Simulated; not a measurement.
# Ta5As4: geometry relaxation (part 1 of 2)

- system: Ta5As4 (9 atoms in the cell)
- method: DFT PBE, scalar-relativistic, plane waves, PAW, no spin polarisation

The structure derives from an entry of the Crystallography Open Database. It belongs to a series of runs on one base structure; here: volume × 1.03, shape and atoms relaxed. Figures and captions count atoms from 1; the log counts them from 0 in places.

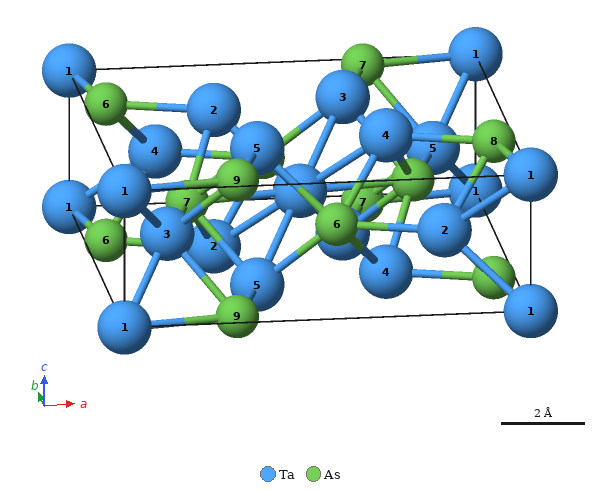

Figure 1. The input geometry (ball-and-stick view of the cell 2 times as large as that of the calculation, set on its symmetry axes, seen at an oblique angle; atoms are numbered from 1 in the order of the input).

Input file:
```yaml
crystal:
  lattice:
    - [-4.9946445581, 4.9946445581, 1.7393627898]
    - [4.9946445581, -4.9946445581, 1.7393627898]
    - [4.9946445581, 4.9946445581, -1.7393627898]
  atoms:
    - { symbol: Ta, position: [0.0, 0.0, 0.0] }
    - { symbol: Ta, position: [0.3684225519, 0.3057503569, 0.6741729089] }
    - { symbol: Ta, position: [0.3057503569, 0.6315774481, 0.937327805] }
    - { symbol: Ta, position: [0.6315774481, 0.6942496431, 0.3258270911] }
    - { symbol: Ta, position: [0.6942496431, 0.3684225519, 0.062672195] }
    - { symbol: As, position: [0.2847248678, 0.0521312376, 0.3368561054] }
    - { symbol: As, position: [0.0521312376, 0.7152751322, 0.7674063699] }
    - { symbol: As, position: [0.7152751322, 0.9478687624, 0.6631438946] }
    - { symbol: As, position: [0.9478687624, 0.2847248678, 0.2325936301] }
basis:
  ecutwfc: 420
kpoints:
  mp_grid: { grid: [12, 12, 12] }
hamiltonian:
  xc: pbe
scf:
  occupations: { method: gaussian, width: 0.1 }
output:
  forces: true
  stress: true
  eigenvalues: true
relax:
  adjacent_minimum: "off"
  f_tol: 0.01
  max_steps: 30
  cell: { stress_tol: 0.1, fix: [volume] }
```

Run on 2 threads of Intel Xeon (Granite Rapids), 32 GiB of memory available, shared host.

Launched with:
```bash
dft run input.yaml --threads 2 --pin off --max-ram 5120MiB --backend cpu --events-out ev --progress --plain --runs-dir out
```

The program's output:
```
basis.fft_grid_basis auto: the FFT boxes are laid along the combinations [[1, 1, 0], [0, 1, 0], [0, 0, 1]] of the cell's own vectors, 3.479, 7.274 and 7.274 Å long. The dense box has 24×50×50 points. Along the cell's own vectors, as sized, it would have 50×50×50, 2.08 times as many. Of the 8 symmetry operations that the crystal satisfies within crystal.symmetry.tolerance (time reversal apart; of a slab, those that keep its plane) the dense box along the cell's own vectors carries 8, and the one as laid loses 6 of those. basis.fft_grid_basis: typed keeps the cell's own vectors: state it where this run's energies or levels are differenced outside the engine with another run's, or held beside a run that keeps those vectors.
Engine: dft, x86_64-unknown-linux-gnu
Pseudopotentials: kind: paw
Pseudopotential: Ta, paw, valence charge 13, recommended cutoff 420 eV (normal), Ta.paw
Pseudopotential: As, paw, valence charge 15, recommended cutoff 420 eV (normal), As.paw
Functional definition: PBE
  parameter kappa = 0.804
  parameter beta = 0.06672455060314922
  exchange = pbe_x(kappa = kappa, mu = beta*pi^2/3)
  correlation = pbe_c(beta = beta)
Crystal: 9 atoms, lattice volume = 173.564 Å³
Basis set: ecut = 420 eV, 3393 PW (Γ), FFT grids on a1+a2, a2, a3, exchange–correlation on 48×100×100 points (8 copies of the dense FFT grid, shifted against one another)
Bands: 75, of which v1, the nominal top of the filled ones, is band 63 counted from 1 (62 counted from 0)
Symmetry: 8 space group operations
Space group: I4/m (ITA 87), of the structure as read, at distance tolerance 5.6e-5 Å
k-points: 242 of 1728
Non-local potential: Ta, projectors of the file, l = 0: 3, l = 1: 2, l = 2: 2, l = 3: 1
Non-local potential: As, projectors of the file, l = 0: 2, l = 1: 2, l = 2: 3, l = 3: 1
PAW form: soft (Blöchl's): semilocal exchange-correlation on the pseudo side does not see the compensation charge
PAW one-centre angular grid: Ta, 590 points (default); XC on 64 Gauss nodes
PAW one-centre angular grid: As, 590 points (default); XC on 64 Gauss nodes
Initial density: superposition of atomic densities (neutral atoms: chi_scale 0, normalization atom), corrected by the library's trained network
Initial wavefunctions: pseudopotential atomic-orbital guess
Functional: x = pbe(κ = 0.804, μ = 0.2195149727645171), c = pbe(β = 0.06672455060314922)
SCF iter   1: F=—  HF=-69090.434573 eV  |F-HF|=—  |Δ(HF+E_count)|=         —  Δρ=2.57e-3  dr2=5.26e-3  ethr=1.77e-3  ⟨swp⟩=5.8  Hψ=65977  notcnv=0  defer=1
preconditioner: auto → LDOS  [metal: Δε(μ)=0.003 eV  Ē_g=6.637 eV  σ=0.100 eV  W_gap=0.02  n_scr=48 (ndim 8)  ℏωp=18.9 eV  f_vac=0.028  D(μ)=2.95/eV (n_scr^D=8)  β→1.0]
SCF iter   2: F=—  HF=-69090.436642 eV  |F-HF|=—  |Δ(HF+E_count)|=   2.07e-3  Δρ=5.87e-4  dr2=8.23e-4  ethr=4.21e-6  ⟨swp⟩=2.0  Hψ=36218  notcnv=0  defer=1
SCF iter   3: F=—  HF=-69090.436469 eV  |F-HF|=—  |Δ(HF+E_count)|=   1.72e-4  Δρ=2.59e-4  dr2=3.29e-4  ethr=6.59e-7  ⟨swp⟩=2.0  Hψ=30756  notcnv=0  defer=1
SCF iter   4: F=—  HF=-69090.436390 eV  |F-HF|=—  |Δ(HF+E_count)|=   7.89e-5  Δρ=1.10e-4  dr2=2.87e-5  ethr=2.63e-7  ⟨swp⟩=2.5  Hψ=26373  notcnv=0  defer=1
SCF iter   5: F=—  HF=-69090.436394 eV  |F-HF|=—  |Δ(HF+E_count)|=   3.78e-6  Δρ=2.74e-5  dr2=2.02e-6  ethr=2.30e-8  ⟨swp⟩=2.5  Hψ=29035  notcnv=0  defer=1
SCF iter   6: F=-69090.436394 eV  HF=-69090.436394 eV  |F-HF|=2.54e-8  |Δ(HF+E_count)|=   4.75e-7  Δρ=5.45e-6  dr2=5.42e-8  ethr=8.00e-11  ⟨swp⟩=9.3  Hψ=85361  notcnv=0
SCF 1 converged in 6 iterations: F = -69090.436394 eV  dr2 = 5.42e-8
  greatest PAW one-centre occupation: 0.999 electrons in one spin orbital (limit 2), on the Ta atom at site 0 (counted from 0), in its partial waves of l = 0
relax step   1: F+E_penalty+E_count = -69090.43639376 eV  Δ(F+E_penalty+E_count) = +0.000e0 eV  max|allowed force component| = 2.424e-1 eV/Å  Δτ_max = 0.0000 Å  P = -4.558 GPa  Ω = 173.564 Å³  fix = [volume]  reactions: volume -4.558 GPa  (6 SCF iters, dr2 threshold 1.00e-7 eV, accepted)
Basis set: ecut = 420 eV, 3409 PW (Γ), FFT grids on a1+a2, a2, a3, exchange–correlation on 48×100×100 points (8 copies of the dense FFT grid, shifted against one another)
Initial density: handed on by an earlier stage of this run
Initial wavefunctions: those handed on with the density
iter 1 solved again at ethr=1.87e-4 eV; its pass at ethr=3.10e-3 eV (dr2=2.34e-1 eV) is discarded
SCF iter   1: F=—  HF=-69090.436548 eV  |F-HF|=—  |Δ(HF+E_count)|=         —  Δρ=8.03e-3  dr2=2.30e-1  ethr=1.87e-4  ⟨swp⟩=1.0  Hψ=74858  notcnv=0
preconditioner: auto → LDOS  [metal: Δε(μ)=0.011 eV  Ē_g=6.743 eV  σ=0.100 eV  W_gap=0.06  n_scr=48 (ndim 8)  ℏωp=18.9 eV  f_vac=0.041  D(μ)=3.19/eV (n_scr^D=12)  β→1.0]
SCF iter   2: F=—  HF=-69090.436289 eV  |F-HF|=—  |Δ(HF+E_count)|=   2.59e-4  Δρ=6.11e-3  dr2=2.06e-1  ethr=1.84e-4  ⟨swp⟩=3.0  Hψ=33897  notcnv=0  defer=8
SCF iter   3: F=—  HF=-69090.390432 eV  |F-HF|=—  |Δ(HF+E_count)|=   4.59e-2  Δρ=8.03e-4  dr2=1.21e-3  ethr=1.65e-4  ⟨swp⟩=2.0  Hψ=26280  notcnv=0  defer=66
SCF iter   4: F=—  HF=-69090.390433 eV  |F-HF|=—  |Δ(HF+E_count)|=   1.05e-6  Δρ=1.59e-4  dr2=6.44e-5  ethr=9.68e-7  ⟨swp⟩=2.0  Hψ=26883  notcnv=0  defer=67
SCF iter   5: F=—  HF=-69090.390471 eV  |F-HF|=—  |Δ(HF+E_count)|=   3.84e-5  Δρ=4.82e-5  dr2=9.60e-6  ethr=5.15e-8  ⟨swp⟩=2.2  Hψ=28420  notcnv=0  defer=94
SCF iter   6: F=-69090.390471 eV  HF=-69090.390471 eV  |F-HF|=3.28e-8  |Δ(HF+E_count)|=   5.10e-7  Δρ=1.40e-5  dr2=3.47e-7  ethr=7.20e-10  ⟨swp⟩=6.5  Hψ=79221  notcnv=0
SCF 2 converged in 6 iterations: F = -69090.390471 eV  dr2 = 3.47e-7
relax step   2: F+E_penalty+E_count = -69090.39047058 eV  Δ(F+E_penalty+E_count) = +4.592e-2 eV  max|allowed force component| = 3.869e-1 eV/Å  Δτ_max = 0.0874 Å  P = -1.437 GPa  Ω = 173.564 Å³  energy of the carried Pulay correction = +2.989e-17 eV  fix = [volume]  (6 SCF iters, dr2 threshold 9.00e-7 eV, rejected (line search))
iter 1 solved again at ethr=1.17e-4 eV; its pass at ethr=3.10e-3 eV (dr2=1.46e-1 eV) is discarded
SCF iter   1: F=—  HF=-69090.480866 eV  |F-HF|=—  |Δ(HF+E_count)|=         —  Δρ=5.95e-3  dr2=1.50e-1  ethr=1.17e-4  ⟨swp⟩=1.0  Hψ=72311  notcnv=0
preconditioner: auto → LDOS  [metal: Δε(μ)=0.006 eV  Ē_g=6.670 eV  σ=0.100 eV  W_gap=0.03  n_scr=48 (ndim 8)  ℏωp=18.9 eV  f_vac=0.031  D(μ)=3.06/eV (n_scr^D=12)  β→1.0]
SCF iter   2: F=—  HF=-69090.484615 eV  |F-HF|=—  |Δ(HF+E_count)|=   3.75e-3  Δρ=5.08e-3  dr2=1.65e-1  ethr=1.17e-4  ⟨swp⟩=3.6  Hψ=42092  notcnv=0  defer=7
SCF iter   3: F=—  HF=-69090.453575 eV  |F-HF|=—  |Δ(HF+E_count)|=   3.10e-2  Δρ=6.34e-4  dr2=1.14e-3  ethr=1.17e-4  ⟨swp⟩=2.0  Hψ=25607  notcnv=0  defer=18
SCF iter   4: F=—  HF=-69090.453519 eV  |F-HF|=—  |Δ(HF+E_count)|=   5.59e-5  Δρ=1.59e-4  dr2=1.82e-4  ethr=9.11e-7  ⟨swp⟩=2.0  Hψ=25471  notcnv=0  defer=18
SCF iter   5: F=—  HF=-69090.453491 eV  |F-HF|=—  |Δ(HF+E_count)|=   2.84e-5  Δρ=4.76e-5  dr2=3.30e-6  ethr=1.45e-7  ⟨swp⟩=2.0  Hψ=22586  notcnv=0  defer=18
SCF iter   6: F=—  HF=-69090.453497 eV  |F-HF|=—  |Δ(HF+E_count)|=   5.89e-6  Δρ=1.05e-5  dr2=1.14e-7  ethr=2.64e-9  ⟨swp⟩=2.0  Hψ=25561  notcnv=0  defer=53
SCF iter   7: F=—  HF=-69090.453497 eV  |F-HF|=—  |Δ(HF+E_count)|=   7.21e-8  Δρ=2.51e-6  dr2=9.80e-9  ethr=9.14e-11  ⟨swp⟩=2.9  Hψ=35375  notcnv=0  defer=53
SCF iter   8: F=—  HF=-69090.453497 eV  |F-HF|=—  |Δ(HF+E_count)|=   3.33e-9  Δρ=6.84e-7  dr2=5.14e-10  ethr=7.84e-12  ⟨swp⟩=2.0  Hψ=31824  notcnv=0  defer=53
SCF iter   9: F=-69090.453497 eV  HF=-69090.453497 eV  |F-HF|=1.46e-11  |Δ(HF+E_count)|=  2.91e-10  Δρ=1.85e-7  dr2=4.88e-11  ethr=1.00e-12  ⟨swp⟩=6.3  Hψ=68033  notcnv=0
SCF 3 converged in 9 iterations: F = -69090.453497 eV  dr2 = 4.88e-11
relax step   3: F+E_penalty+E_count = -69090.45349698 eV  Δ(F+E_penalty+E_count) = -1.710e-2 eV  max|allowed force component| = 2.490e-2 eV/Å  Δτ_max = 0.0318 Å  P = -3.524 GPa  Ω = 173.564 Å³  energy of the carried Pulay correction = +1.495e-17 eV  fix = [volume]  reactions: volume -3.524 GPa  (9 SCF iters, accepted)
iter 1 solved again at ethr=3.21e-7 eV; its pass at ethr=3.10e-3 eV (dr2=4.01e-4 eV) is discarded
SCF iter   1: F=—  HF=-69090.453736 eV  |F-HF|=—  |Δ(HF+E_count)|=         —  Δρ=2.85e-4  dr2=3.97e-4  ethr=3.21e-7  ⟨swp⟩=2.0  Hψ=65554  notcnv=0
preconditioner: auto → LDOS  [metal: Δε(μ)=0.005 eV  Ē_g=6.673 eV  σ=0.100 eV  W_gap=0.03  n_scr=48 (ndim 8)  ℏωp=18.9 eV  f_vac=0.033  D(μ)=2.99/eV (n_scr^D=8)  β→1.0]
SCF iter   2: F=—  HF=-69090.453756 eV  |F-HF|=—  |Δ(HF+E_count)|=   1.96e-5  Δρ=2.52e-4  dr2=5.25e-4  ethr=3.18e-7  ⟨swp⟩=2.1  Hψ=26951  notcnv=0
SCF iter   3: F=—  HF=-69090.453672 eV  |F-HF|=—  |Δ(HF+E_count)|=   8.43e-5  Δρ=3.07e-5  dr2=2.61e-6  ethr=3.18e-7  ⟨swp⟩=2.0  Hψ=22654  notcnv=0
SCF iter   4: F=—  HF=-69090.453672 eV  |F-HF|=—  |Δ(HF+E_count)|=   1.41e-7  Δρ=9.84e-6  dr2=2.72e-7  ethr=2.09e-9  ⟨swp⟩=2.0  Hψ=26682  notcnv=0
SCF iter   5: F=-69090.453672 eV  HF=-69090.453672 eV  |F-HF|=1.66e-9  |Δ(HF+E_count)|=   5.45e-8  Δρ=2.21e-6  dr2=7.47e-9  ethr=3.10e-11  ⟨swp⟩=6.2  Hψ=71663  notcnv=0
SCF 4 converged in 5 iterations: F = -69090.453672 eV  dr2 = 7.47e-9
relax step   4: F+E_penalty+E_count = -69090.45367152 eV  Δ(F+E_penalty+E_count) = -1.745e-4 eV  max|allowed force component| = 5.288e-3 eV/Å  Δτ_max = 0.0024 Å  P = -3.496 GPa  Ω = 173.564 Å³  energy of the carried Pulay correction = +1.495e-17 eV  fix = [volume]  reactions: volume -3.496 GPa  (5 SCF iters, dr2 threshold 3.87e-8 eV, accepted)
Initial wavefunctions: pseudopotential atomic-orbital guess (no wavefunctions were taken with the density)
iter 1 solved again at ethr=1.52e-8 eV; its pass at ethr=3.10e-3 eV (dr2=1.89e-5 eV) is discarded
SCF iter   1: F=—  HF=-69090.453623 eV  |F-HF|=—  |Δ(HF+E_count)|=         —  Δρ=5.63e-5  dr2=1.20e-7  ethr=1.52e-8  ⟨swp⟩=4.0  Hψ=124491  notcnv=0
preconditioner: auto → LDOS  [metal: Δε(μ)=0.006 eV  Ē_g=6.673 eV  σ=0.100 eV  W_gap=0.03  n_scr=48 (ndim 8)  ℏωp=18.9 eV  f_vac=0.033  D(μ)=2.99/eV (n_scr^D=8)  β→1.0]
SCF iter   2: F=—  HF=-69090.453670 eV  |F-HF|=—  |Δ(HF+E_count)|=   4.72e-5  Δρ=9.11e-7  dr2=3.77e-9  ethr=9.56e-11  ⟨swp⟩=2.0  Hψ=23593  notcnv=0
SCF iter   3: F=—  HF=-69090.453670 eV  |F-HF|=—  |Δ(HF+E_count)|=  4.22e-10  Δρ=8.15e-7  dr2=4.93e-9  ethr=1.00e-12  ⟨swp⟩=8.5  Hψ=82771  notcnv=0
SCF iter   4: F=-69090.453670 eV  HF=-69090.453670 eV  |F-HF|=1.46e-11  |Δ(HF+E_count)|=   1.16e-9  Δρ=6.76e-8  dr2=3.53e-11  ethr=1.00e-12  ⟨swp⟩=3.8  Hψ=67739  notcnv=0
SCF 5 converged in 4 iterations: F = -69090.453670 eV  dr2 = 3.53e-11
relax step   5: F+E_penalty+E_count = -69090.45367005 eV  Δ(F+E_penalty+E_count) = +1.469e-6 eV  max|allowed force component| = 5.301e-3 eV/Å  Δτ_max = 0.0000 Å  P = -3.496 GPa  Ω = 173.564 Å³  fix = [volume]  reactions: volume -3.496 GPa  stress off target by 8.84e-3 GPa on what of the cell is left free  SCF on the basis re-selected at this cell (its energy is not comparable with the rows above)  (4 SCF iters)
```

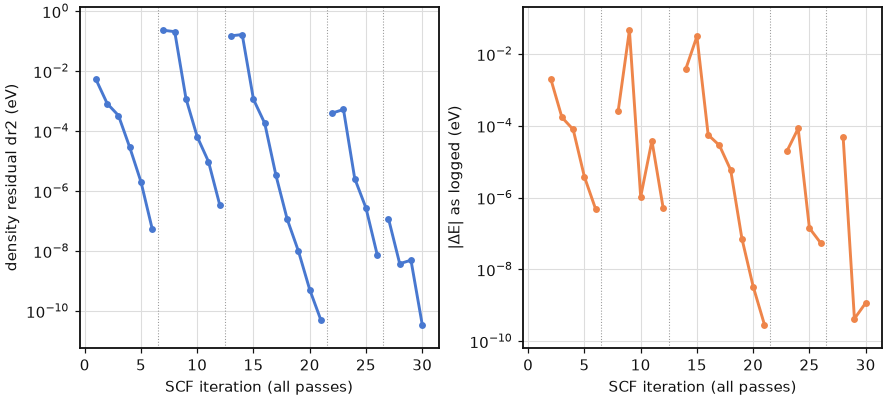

Figure 2. Convergence of the self-consistent field: density residual dr2 and size of the energy change against the SCF iteration. The dotted lines part the SCF passes of the relaxation: geometry steps, rejected trials and re-solves on a re-selected basis. The 5 passes take 4 to 9 iterations each, 30 in all.

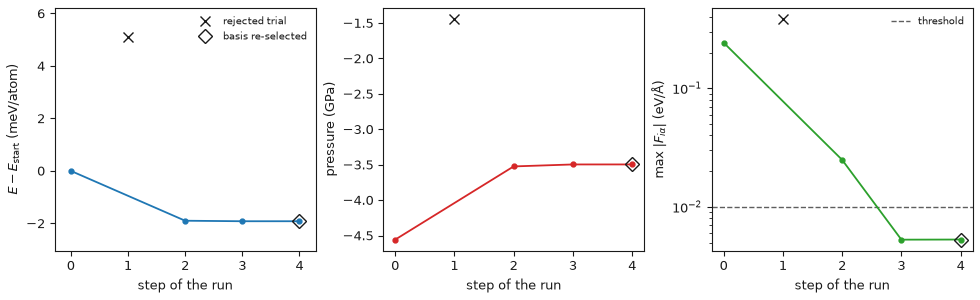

Figure 3. Progress of the relaxation, step by step (the first geometry is step 0 here and step 1 in the log).

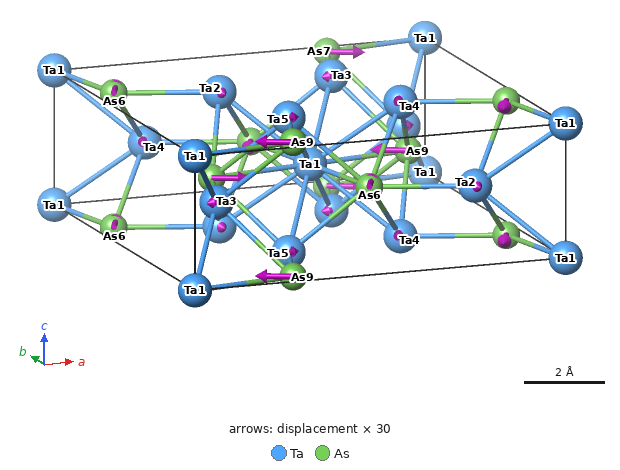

Figure 4. The starting structure with the displacements as pink arrows, magnified 30 times (ball-and-stick view of the cell 2 times as large as that of the calculation, set on its symmetry axes, seen slightly off an axis). Over 3 geometry steps the energy falls by 1.9 meV per atom. Largest force component: 0.24 eV/Å at the start, 0.0053 eV/Å at the end. The pressure goes from −4.56 to −3.50 GPa. The line search rejected the trial step at point 1 (counted from 0) and went back. The largest moves relative to the cell, 0.032 Å, are those of As6, As7, As8 and As9. Largest moves by element: As 0.032 Å, Ta 0.010 Å. The drawn cell changes at constant volume: a = b 9.989 → 9.981 Å (−0.1 %), c 3.479 → 3.484 Å (+0.2 %). Among the contacts that change: Ta1–As6 2.891 → 2.863 Å, Ta2–As8 2.717 → 2.699 Å, Ta2–As7 2.685 → 2.679 Å, Ta1–Ta2 2.919 → 2.913 Å. The space group stays I4/m (No. 87). A last SCF at the same geometry on a re-selected plane-wave basis shifts the energy by +0.0 meV per atom. (Atoms are counted from 1 in the order of the input.)

The PBE fixed-volume relaxation behind this (9 atoms in its input) took 4.1 min (wall time) on 2 threads of Intel Xeon 6975P-C (Granite Rapids). The machine was shared with other jobs. The program was a development build.
